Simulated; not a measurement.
# How λ of Nb changes with the meshes

Nb (space group Im3̄m, No. 229); a = 3.309 Å. Computed with PBE. λ is the coupling constant of electrons and phonons, and the mesh of the coupling is the one on which the scattering of electrons was summed.

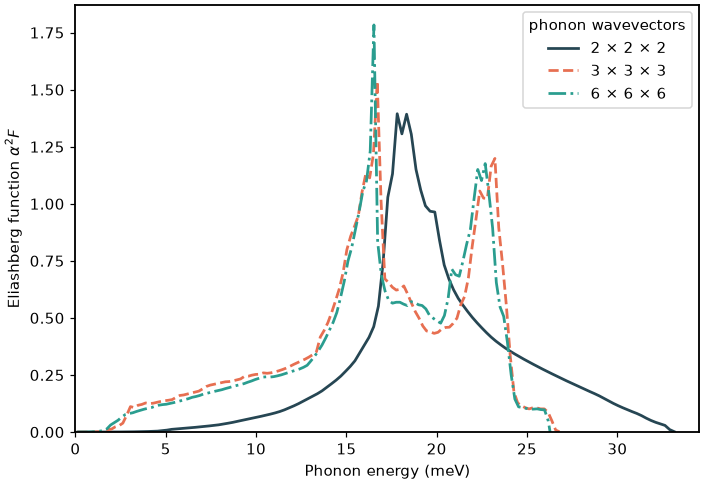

```
phonon wavevectors      k-points  mesh of the coupling      λ  resistivity at 300 K (μΩ cm)
         2 × 2 × 2     6 × 6 × 6          12 × 12 × 12  0.936                          11.8
         3 × 3 × 3     9 × 9 × 9          16 × 16 × 16  1.458                          18.8
         6 × 6 × 6  18 × 18 × 18          24 × 24 × 24  1.394                          17.7
```

From the coarsest to the finest set of meshes λ goes from 0.936 to 1.394; the last step changes it by 4.4 %. The meshes of electrons and phonons grow together, so the change belongs to both. How far the last value still is from that of endlessly fine meshes can't be read off these runs.

Wall times of the underlying runs (DFPT phonons and electron-phonon coupling, PBE, Nb, 1 atom, cutoff 420 eV), all on 4 threads of Arm Neoverse V1, shared host:

| k-mesh | q-mesh | dense mesh | wall time |
| --- | --- | --- | --- |
| 6×6×6 | 2×2×2 | 12×12×12 | 17 s |
| 9×9×9 | 3×3×3 | 16×16×16 | 68 s |
| 18×18×18 | 6×6×6 | 24×24×24 | 15 min |
